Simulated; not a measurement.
# Charge states of H_i in Li₂O

An H interstitial, placed behind an O atom, on its antibonding side (H_i) in Li₂O (Fm3̄m), in a supercell of 81 atoms. The total energies were computed with PBEsol. Formation energies are given with chemical potentials of the pure elements. Each straight piece belongs to one charge state, whose charge is the slope; dots mark the transition levels.

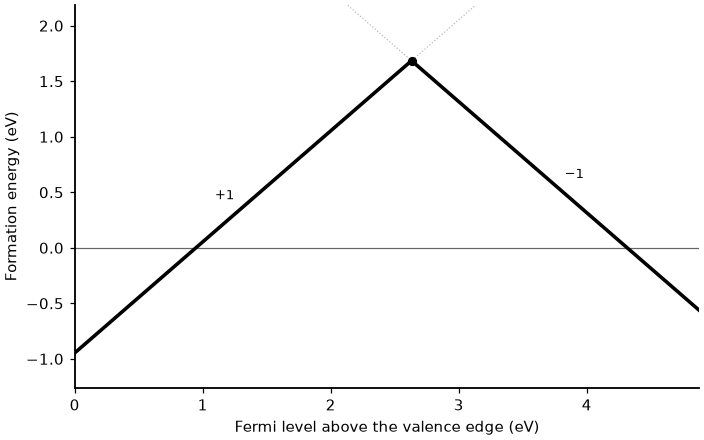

From the valence edge to the conduction edge the lowest charge state goes +1 → −1. The transition level is ε(+1/−1) = 2.63 eV, counted from the valence edge. 0 is never the lowest state: the defect goes from +1 straight to −1, which is called negative-U behaviour.

Charge states from +1 to −1 were run. Only this site was run; in some charge states another one may be lower. Charged states carry corrections for the periodic images and the potential's zero, of up to 0.35 eV. The gap of 4.88 eV is that of PBEsol, which is as a rule too small; with a hybrid functional levels can move by an eV or more too. The chemical potential of H is that of the pure element; where a compound with the host's elements holds it more firmly, the true limit is lower, which raises all these energies alike and leaves the levels alone.

Wall times in the study that this comes from, which may hold more runs than are used here, all on 4 threads of Arm Neoverse V1, shared host:

| run | level | formula | atoms | charge | k-mesh | cutoff | runs | wall time |
| --- | --- | --- | --- | --- | --- | --- | --- | --- |
| relaxation of atoms | PBEsol | Li54HO27 | 82 | -1 | 1×1×1 | 420 eV | 1 | 1.8 min |
| relaxation of atoms | PBEsol, spin-polarised | Li54HO27 | 82 | 0 | 1×1×1 | 420 eV | 1 | 3.4 min |
| relaxation of atoms | PBEsol | Li54HO27 | 82 | +1 | 1×1×1 | 420 eV | 1 | 61 s |
| relaxation of atoms and bands | PBEsol | Li2O | 3 | 0 | 3×3×3 | 420 eV | 1 | 0.98 s |
| SCF, from a saved state | PBEsol | Li54HO27 | 82 | -1 | 2×2×2 | 420 eV | 1 | 64 s |
| SCF, from a saved state | PBEsol, spin-polarised | Li54HO27 | 82 | 0 | 2×2×2 | 420 eV | 2 | 1.9 to 2.1 min each |
| SCF and fields at the nuclei, from a saved state | PBEsol, spin-polarised | Li54HO27 | 82 | 0 | 2×2×2 | 420 eV | 1 | 2.3 min |
| SCF, from a saved state | PBEsol | Li54HO27 | 82 | +1 | 2×2×2 | 420 eV | 1 | 65 s |
| SCF and bands | PBEsol | Li2O | 3 | 0 | 6×6×6 | 420 eV | 1 | 0.99 s |
| place-levels (post-processing) | PBEsol | Li54HO27 | 82 | 0 | – | – | 1 | 0.38 s |

Each time is that of one step. Some steps read the files of earlier runs, which need not all be listed here.
